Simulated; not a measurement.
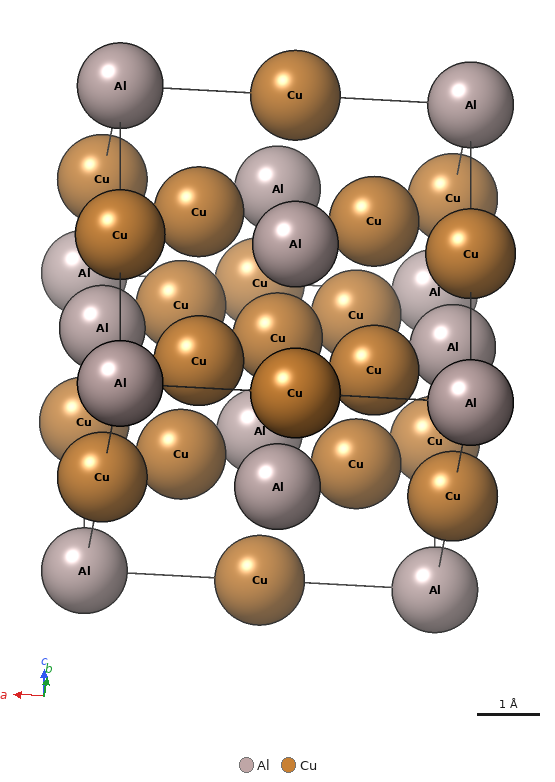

**Figure 1.** The starting structure (spheres-only view of the cell 4 times as large as that of the calculation, set on its symmetry axes, seen at an oblique angle).

## Run report: AlCu$_{3}$, geometry relaxation (part 1 of 2)

- system: AlCu$_{3}$ (4 atoms in the cell)
- method: DFT PBEsol, scalar-relativistic, plane waves, PAW, no spin polarisation

The structure derives from a Materials Project entry. It belongs to a series of runs on one base structure; here: relaxed at 3 GPa.

The input
```yaml
crystal:
  lattice:
    - [0.0, 2.8840620794, 2.8840620794]
    - [2.8840620794, 0.0, 2.8840620794]
    - [2.8840620794, 2.8840620794, 0.0]
  atoms:
    - { symbol: Al, position: [0.0, 0.0, 0.0] }
    - { symbol: Cu, position: [0.5, 0.5, 0.5] }
    - { symbol: Cu, position: [0.25, 0.25, 0.25] }
    - { symbol: Cu, position: [0.75, 0.75, 0.75] }
basis:
  ecutwfc: 420
kpoints:
  mp_grid: { grid: [12, 12, 12] }
hamiltonian:
  xc: pbesol
scf:
  occupations: { method: fermi_dirac, width: 0.15 }
output:
  forces: true
  stress: true
  eigenvalues: true
relax:
  adjacent_minimum: "off"
  f_tol: 0.001
  max_steps: 60
  cell: { stress_tol: 0.02, p_target: 3.0 }
```

Launched with:
```bash
dft run input.yaml --threads 1 --pin off --max-ram 3072MiB --backend cpu --events-out ev --progress --plain --runs-dir out
```

Output
```
Engine: dft, x86_64-unknown-linux-gnu
Pseudopotentials: kind: paw
Pseudopotential: Al, paw, valence charge 3, recommended cutoff 420 eV (normal), Al.paw
Pseudopotential: Cu, paw, valence charge 19, recommended cutoff 420 eV (normal), Cu.paw
Functional definition: PBEsol
  exchange = pbesol_x
  correlation = pbesol_c
Crystal: 4 atoms, lattice volume = 47.978 Å³
Basis set: ecut = 420 eV, 941 PW (Γ), exchange–correlation on 60×60×60 points (8 copies of the dense FFT grid, shifted against one another)
Bands: 36, of which v1, the nominal top of the filled ones, is band 30 counted from 1 (29 counted from 0)
Symmetry: 48 space group operations
Space group: Fm-3m (ITA 225), of the structure as read, at distance tolerance 3.6e-5 Å
k-points: 72 of 1728
Non-local potential: Al, projectors of the file, l = 0: 2, l = 1: 2, l = 2: 1
Non-local potential: Cu, projectors of the file, l = 0: 3, l = 1: 2, l = 2: 3, l = 3: 1
PAW form: soft (Blöchl's): semilocal exchange-correlation on the pseudo side does not see the compensation charge
PAW frozen core: Al, regenerated for the run's functional, and the local potential with it (the file was generated under x = pbe(κ = 0.804, μ = 0.2195149727645171), c = pbe(β = 0.06672455060314922))
PAW frozen core: Cu, regenerated for the run's functional, and the local potential with it (the file was generated under x = pbe(κ = 0.804, μ = 0.2195149727645171), c = pbe(β = 0.06672455060314922))
PAW one-centre angular grid: Al, 110 points (default); XC on 64 Gauss nodes
PAW one-centre angular grid: Cu, 590 points (default); XC on 64 Gauss nodes
Initial density: superposition of atomic densities (neutral atoms: chi_scale 0, normalization atom), corrected by the library's trained network
Initial wavefunctions: pseudopotential atomic-orbital guess
Functional: x = pbesol(κ = 0.804, μ = 0.12345679012345678), c = pbesol(β = 0.046)
SCF iter   1: F=—  HF=-20291.629160 eV  |F-HF|=—  |Δ(HF+E_count)|=         —  Δρ=1.37e-2  dr2=4.47e-2  ethr=1.77e-3  ⟨swp⟩=5.1  Hψ=8854  notcnv=0
preconditioner: auto → Kerker (q_TF=auto, 2.832 Å⁻¹)  [metal: Δε(μ)=0.058 eV  Ē_g=8.887 eV  σ=0.150 eV  W_gap=0.10  n_scr=14 (ndim 8)  ℏωp=32.2 eV  f_vac=0.000  D(μ)=1.04/eV (n_scr^D=8)]
SCF iter   2: F=—  HF=-20291.618864 eV  |F-HF|=—  |Δ(HF+E_count)|=   1.03e-2  Δρ=9.71e-4  dr2=4.99e-4  ethr=7.46e-5  ⟨swp⟩=2.0  Hψ=4565  notcnv=0
SCF iter   3: F=—  HF=-20291.618353 eV  |F-HF|=—  |Δ(HF+E_count)|=   5.11e-4  Δρ=1.43e-3  dr2=6.31e-4  ethr=8.31e-7  ⟨swp⟩=2.0  Hψ=4537  notcnv=0
SCF iter   4: F=—  HF=-20291.618141 eV  |F-HF|=—  |Δ(HF+E_count)|=   2.12e-4  Δρ=3.38e-4  dr2=5.24e-5  ethr=8.31e-7  ⟨swp⟩=2.5  Hψ=3662  notcnv=0
SCF iter   5: F=—  HF=-20291.618133 eV  |F-HF|=—  |Δ(HF+E_count)|=   8.23e-6  Δρ=2.32e-4  dr2=2.66e-5  ethr=8.73e-8  ⟨swp⟩=2.0  Hψ=4091  notcnv=0
SCF iter   6: F=—  HF=-20291.618126 eV  |F-HF|=—  |Δ(HF+E_count)|=   6.97e-6  Δρ=5.36e-5  dr2=1.90e-6  ethr=4.43e-8  ⟨swp⟩=2.4  Hψ=3760  notcnv=0
SCF iter   7: F=—  HF=-20291.618126 eV  |F-HF|=—  |Δ(HF+E_count)|=   9.93e-8  Δρ=1.16e-5  dr2=1.01e-7  ethr=3.17e-9  ⟨swp⟩=2.0  Hψ=3871  notcnv=0
SCF iter   8: F=-20291.618126 eV  HF=-20291.618126 eV  |F-HF|=3.84e-9  |Δ(HF+E_count)|=   3.34e-8  Δρ=3.35e-6  dr2=5.74e-9  ethr=1.67e-10  ⟨swp⟩=3.8  Hψ=7589  notcnv=0
SCF 1 converged in 8 iterations: F = -20291.618126 eV  dr2 = 5.74e-9
  greatest PAW one-centre occupation: 1.000 electrons in one spin orbital (limit 2), on the Cu atom at site 1 (counted from 0), in its partial waves of l = 0
relax step   1: F+E_penalty+E_count = -20291.61812634 eV  Δ(F+E_penalty+E_count) = +0.000e0 eV  max|allowed force component| = 1.156e-17 eV/Å  Δτ_max = 0.0000 Å  P = +0.001 GPa  Ω = 47.978 Å³  (8 SCF iters, dr2 threshold 1.00e-7 eV, accepted)
Crystal: 4 atoms, lattice volume = 47.436 Å³
Initial density: handed on by an earlier stage of this run
Initial wavefunctions: those handed on with the density
iter 1 solved again at ethr=1.31e-5 eV; its pass at ethr=3.10e-3 eV (dr2=7.85e-3 eV) is discarded
SCF iter   1: F=—  HF=-20291.617092 eV  |F-HF|=—  |Δ(HF+E_count)|=         —  Δρ=4.75e-3  dr2=7.71e-3  ethr=1.31e-5  ⟨swp⟩=1.0  Hψ=10762  notcnv=0
preconditioner: auto → Kerker (q_TF=auto, 2.837 Å⁻¹)  [metal: Δε(μ)=0.058 eV  Ē_g=8.995 eV  σ=0.150 eV  W_gap=0.10  n_scr=14 (ndim 8)  ℏωp=32.3 eV  f_vac=0.000  D(μ)=1.02/eV (n_scr^D=8)]
SCF iter   2: F=—  HF=-20291.615788 eV  |F-HF|=—  |Δ(HF+E_count)|=   1.30e-3  Δρ=9.61e-4  dr2=5.44e-4  ethr=1.29e-5  ⟨swp⟩=2.2  Hψ=3437  notcnv=0
SCF iter   3: F=—  HF=-20291.615555 eV  |F-HF|=—  |Δ(HF+E_count)|=   2.33e-4  Δρ=7.42e-4  dr2=3.02e-4  ethr=9.07e-7  ⟨swp⟩=2.5  Hψ=3855  notcnv=0
SCF iter   4: F=—  HF=-20291.615507 eV  |F-HF|=—  |Δ(HF+E_count)|=   4.72e-5  Δρ=1.93e-4  dr2=1.41e-5  ethr=5.04e-7  ⟨swp⟩=2.3  Hψ=3622  notcnv=0
SCF iter   5: F=—  HF=-20291.615516 eV  |F-HF|=—  |Δ(HF+E_count)|=   8.29e-6  Δρ=9.74e-5  dr2=3.20e-6  ethr=2.36e-8  ⟨swp⟩=2.0  Hψ=3864  notcnv=0
SCF iter   6: F=—  HF=-20291.615515 eV  |F-HF|=—  |Δ(HF+E_count)|=   7.06e-7  Δρ=3.09e-5  dr2=5.74e-7  ethr=5.33e-9  ⟨swp⟩=2.0  Hψ=3725  notcnv=0
SCF iter   7: F=-20291.615515 eV  HF=-20291.615515 eV  |F-HF|=3.71e-8  |Δ(HF+E_count)|=   3.11e-8  Δρ=7.11e-6  dr2=4.75e-8  ethr=6.67e-10  ⟨swp⟩=5.0  Hψ=10214  notcnv=0
SCF 2 converged in 7 iterations: F = -20291.615515 eV  dr2 = 4.75e-8
relax step   2: F+E_penalty+E_count = -20291.61551486 eV  Δ(F+E_penalty+E_count) = +2.611e-3 eV  max|allowed force component| = 6.361e-17 eV/Å  Δτ_max = 0.0000 Å  P = +1.763 GPa  Ω = 47.436 Å³  energy of the carried Pulay correction = +3.408e-4 eV  (7 SCF iters, dr2 threshold 4.00e-7 eV, accepted)
Crystal: 4 atoms, lattice volume = 47.063 Å³
iter 1 solved again at ethr=6.49e-6 eV; its pass at ethr=3.10e-3 eV (dr2=3.90e-3 eV) is discarded
SCF iter   1: F=—  HF=-20291.610935 eV  |F-HF|=—  |Δ(HF+E_count)|=         —  Δρ=3.29e-3  dr2=3.68e-3  ethr=6.49e-6  ⟨swp⟩=1.1  Hψ=8915  notcnv=0
preconditioner: auto → Kerker (q_TF=auto, 2.841 Å⁻¹)  [metal: Δε(μ)=0.059 eV  Ē_g=9.063 eV  σ=0.150 eV  W_gap=0.10  n_scr=14 (ndim 8)  ℏωp=32.5 eV  f_vac=0.000  D(μ)=1.02/eV (n_scr^D=8)]
SCF iter   2: F=—  HF=-20291.610304 eV  |F-HF|=—  |Δ(HF+E_count)|=   6.32e-4  Δρ=6.93e-4  dr2=2.79e-4  ethr=6.14e-6  ⟨swp⟩=2.5  Hψ=3630  notcnv=0
SCF iter   3: F=—  HF=-20291.610184 eV  |F-HF|=—  |Δ(HF+E_count)|=   1.19e-4  Δρ=5.09e-4  dr2=1.42e-4  ethr=4.65e-7  ⟨swp⟩=2.9  Hψ=4067  notcnv=0
SCF iter   4: F=—  HF=-20291.610160 eV  |F-HF|=—  |Δ(HF+E_count)|=   2.44e-5  Δρ=1.41e-4  dr2=7.16e-6  ethr=2.37e-7  ⟨swp⟩=2.3  Hψ=3613  notcnv=0
SCF iter   5: F=—  HF=-20291.610164 eV  |F-HF|=—  |Δ(HF+E_count)|=   3.95e-6  Δρ=6.89e-5  dr2=1.62e-6  ethr=1.19e-8  ⟨swp⟩=2.0  Hψ=3865  notcnv=0
SCF iter   6: F=-20291.610163 eV  HF=-20291.610163 eV  |F-HF|=2.29e-7  |Δ(HF+E_count)|=   3.64e-7  Δρ=2.31e-5  dr2=3.04e-7  ethr=6.67e-10  ⟨swp⟩=5.0  Hψ=10533  notcnv=0
SCF 3 converged in 6 iterations: F = -20291.610163 eV  dr2 = 3.04e-7
relax step   3: F+E_penalty+E_count = -20291.61016311 eV  Δ(F+E_penalty+E_count) = +5.352e-3 eV  max|allowed force component| = 9.021e-17 eV/Å  Δτ_max = 0.0000 Å  P = +3.044 GPa  Ω = 47.063 Å³  energy of the carried Pulay correction = +5.776e-4 eV  (6 SCF iters, dr2 threshold 4.00e-7 eV, accepted)
Crystal: 4 atoms, lattice volume = 47.076 Å³
iter 1 solved again at ethr=6.34e-9 eV; its pass at ethr=3.10e-3 eV (dr2=3.80e-6 eV) is discarded
SCF iter   1: F=—  HF=-20291.610400 eV  |F-HF|=—  |Δ(HF+E_count)|=         —  Δρ=1.06e-4  dr2=3.56e-6  ethr=6.34e-9  ⟨swp⟩=1.9  Hψ=10245  notcnv=0
preconditioner: auto → Kerker (q_TF=auto, 2.841 Å⁻¹)  [metal: Δε(μ)=0.066 eV  Ē_g=9.083 eV  σ=0.150 eV  W_gap=0.11  n_scr=14 (ndim 8)  ℏωp=32.5 eV  f_vac=0.000  D(μ)=1.01/eV (n_scr^D=8)]
SCF iter   2: F=—  HF=-20291.610396 eV  |F-HF|=—  |Δ(HF+E_count)|=   4.27e-6  Δρ=1.89e-5  dr2=1.28e-7  ethr=5.93e-9  ⟨swp⟩=2.2  Hψ=3657  notcnv=0
SCF iter   3: F=—  HF=-20291.610396 eV  |F-HF|=—  |Δ(HF+E_count)|=   5.31e-8  Δρ=1.25e-5  dr2=6.40e-8  ethr=2.13e-10  ⟨swp⟩=2.0  Hψ=3758  notcnv=0
SCF iter   4: F=—  HF=-20291.610396 eV  |F-HF|=—  |Δ(HF+E_count)|=   8.76e-9  Δρ=5.29e-6  dr2=6.42e-9  ethr=1.07e-10  ⟨swp⟩=2.0  Hψ=3797  notcnv=0
iter 5 did not close the SCF: its close was put off for the readings that it lacked (scf_convergence_deferred on its scf_iter line)
SCF iter   5: F=-20291.610396 eV  HF=-20291.610396 eV  |F-HF|=2.52e-9  |Δ(HF+E_count)|=   3.74e-9  Δρ=2.33e-6  dr2=1.94e-9  ethr=1.07e-11  ⟨swp⟩=2.1  Hψ=3861  notcnv=0
SCF iter   6: F=-20291.610396 eV  HF=-20291.610396 eV  |F-HF|=2.22e-10  |Δ(HF+E_count)|=  5.17e-10  Δρ=6.56e-7  dr2=2.99e-10  ethr=3.24e-12  ⟨swp⟩=2.2  Hψ=8152  notcnv=0
SCF 4 converged in 6 iterations: F = -20291.610396 eV  dr2 = 2.99e-10
relax step   4: F+E_penalty+E_count = -20291.61039597 eV  Δ(F+E_penalty+E_count) = -2.329e-4 eV  max|allowed force component| = 1.041e-16 eV/Å  Δτ_max = 0.0000 Å  P = +3.000 GPa  Ω = 47.076 Å³  energy of the carried Pulay correction = +5.695e-4 eV  (6 SCF iters, dr2 threshold 4.87e-9 eV, accepted)
Initial wavefunctions: pseudopotential atomic-orbital guess (no wavefunctions were taken with the density)
iter 1 solved again at ethr=3.63e-9 eV; its pass at ethr=3.10e-3 eV (dr2=2.18e-6 eV) is discarded
SCF iter   1: F=—  HF=-20291.609825 eV  |F-HF|=—  |Δ(HF+E_count)|=         —  Δρ=4.32e-5  dr2=1.01e-7  ethr=3.63e-9  ⟨swp⟩=3.8  Hψ=16545  notcnv=0
preconditioner: auto → Kerker (q_TF=auto, 2.841 Å⁻¹)  [metal: Δε(μ)=0.065 eV  Ē_g=9.083 eV  σ=0.150 eV  W_gap=0.11  n_scr=14 (ndim 8)  ℏωp=32.5 eV  f_vac=0.001  D(μ)=1.01/eV (n_scr^D=8)]
SCF iter   2: F=—  HF=-20291.609821 eV  |F-HF|=—  |Δ(HF+E_count)|=   3.53e-6  Δρ=2.94e-5  dr2=1.95e-7  ethr=1.69e-10  ⟨swp⟩=2.0  Hψ=4629  notcnv=0
SCF iter   3: F=—  HF=-20291.609821 eV  |F-HF|=—  |Δ(HF+E_count)|=   3.02e-9  Δρ=1.12e-5  dr2=2.46e-8  ethr=1.69e-10  ⟨swp⟩=2.5  Hψ=3874  notcnv=0
SCF iter   4: F=—  HF=-20291.609821 eV  |F-HF|=—  |Δ(HF+E_count)|=   8.04e-9  Δρ=1.03e-6  dr2=3.76e-10  ethr=4.10e-11  ⟨swp⟩=2.0  Hψ=3804  notcnv=0
SCF iter   5: F=—  HF=-20291.609821 eV  |F-HF|=—  |Δ(HF+E_count)|=   1.01e-9  Δρ=8.80e-7  dr2=2.08e-10  ethr=1.00e-12  ⟨swp⟩=2.0  Hψ=4710  notcnv=0
SCF iter   6: F=—  HF=-20291.609821 eV  |F-HF|=—  |Δ(HF+E_count)|=  2.55e-11  Δρ=5.83e-7  dr2=9.78e-11  ethr=1.00e-12  ⟨swp⟩=2.0  Hψ=3961  notcnv=0
SCF iter   7: F=—  HF=-20291.609821 eV  |F-HF|=—  |Δ(HF+E_count)|=  1.82e-11  Δρ=1.89e-7  dr2=1.12e-11  ethr=1.00e-12  ⟨swp⟩=1.0  Hψ=2592  notcnv=0
SCF iter   8: F=-20291.609821 eV  HF=-20291.609821 eV  |F-HF|=7.28e-12  |Δ(HF+E_count)|=  7.28e-12  Δρ=2.38e-8  dr2=2.46e-13  ethr=1.00e-12  ⟨swp⟩=4.6  Hψ=9287  notcnv=0
SCF 5 converged in 8 iterations: F = -20291.609821 eV  dr2 = 2.46e-13
relax step   5: F+E_penalty+E_count = -20291.60982118 eV  Δ(F+E_penalty+E_count) = +5.748e-4 eV  max|allowed force component| = 1.133e-16 eV/Å  Δτ_max = 0.0000 Å  P = +3.003 GPa  Ω = 47.076 Å³  stress off target by 3.19e-3 GPa  SCF on the basis re-selected at this cell (its energy is not comparable with the rows above)  (8 SCF iters)
```

The PBEsol cell relaxation behind this (4 atoms in its input) needed 34 s on one thread of AMD EPYC 7R43 (Zen 3), with a peak memory of 0.46 GiB. The host was shared with other jobs. The program was a development build.
